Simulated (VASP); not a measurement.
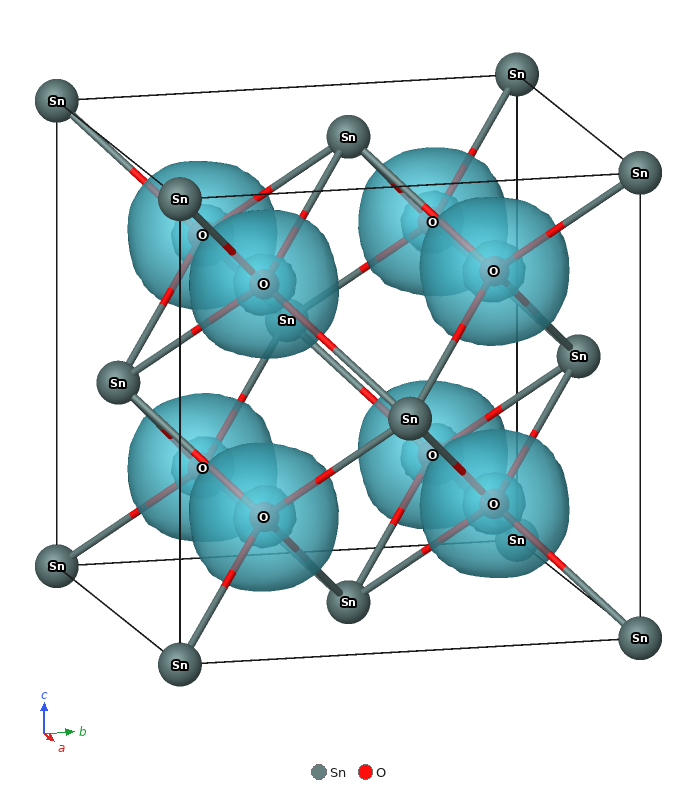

*SnO2. Isosurface of the electron localisation function at 0.7 (cyan), seen slightly off an axis. Only the valence region is drawn (cores and ρ < 0.01 e/Å³ removed). Sticks mark near contacts.*

Space group Fm-3m; a structure from a database of computed crystals, not necessarily the ambient phase.

Theory: Kohn-Sham DFT of a periodic cell, PBE, VASP PAW PBE potentials, gw, light (VASP 6.6.1).

```cif
data_structure
_symmetry_space_group_name_H-M 'P 1'
_symmetry_Int_Tables_number 1
_cell_length_a 5.1483
_cell_length_b 5.1483
_cell_length_c 5.1483
_cell_angle_alpha 90.000
_cell_angle_beta 90.000
_cell_angle_gamma 90.000
_cell_volume 136.46
loop_
_atom_site_label
_atom_site_type_symbol
_atom_site_fract_x
_atom_site_fract_y
_atom_site_fract_z
_atom_site_occupancy
Sn1 Sn 0.00000 0.00000 0.00000 1
Sn2 Sn 0.50000 0.50000 0.00000 1
Sn3 Sn 0.50000 0.00000 0.50000 1
Sn4 Sn 0.00000 0.50000 0.50000 1
O1 O 0.75000 0.25000 0.25000 1
O2 O 0.25000 0.75000 0.25000 1
O3 O 0.25000 0.25000 0.75000 1
O4 O 0.75000 0.75000 0.75000 1
O5 O 0.25000 0.25000 0.25000 1
O6 O 0.75000 0.75000 0.25000 1
O7 O 0.75000 0.25000 0.75000 1
O8 O 0.25000 0.75000 0.75000 1
```

What do the ELF domains correspond to?

Answer. The ELF exceeds this value in eight regions wrapped around O (the valence shell of each), counted in one cell of 12 atoms. Regions shared between cells count once.

Values along the shortest contacts:
Sn–O (2.23 Å): the ELF peaks at about 0.85 in the valence shell of O, 0.6 Å from its nucleus, and is about 0.25 at the midpoint: no shared electron pair shows on this line.

Run time: the PBE single point behind this (3 atoms in its input) took 9.5 s of wall time on one MPI rank of Intel Xeon Platinum 8559C (Emerald Rapids). Command: `mpirun -np 1 vasp_std > vasp.out`. The host was shared, so the time is rough.
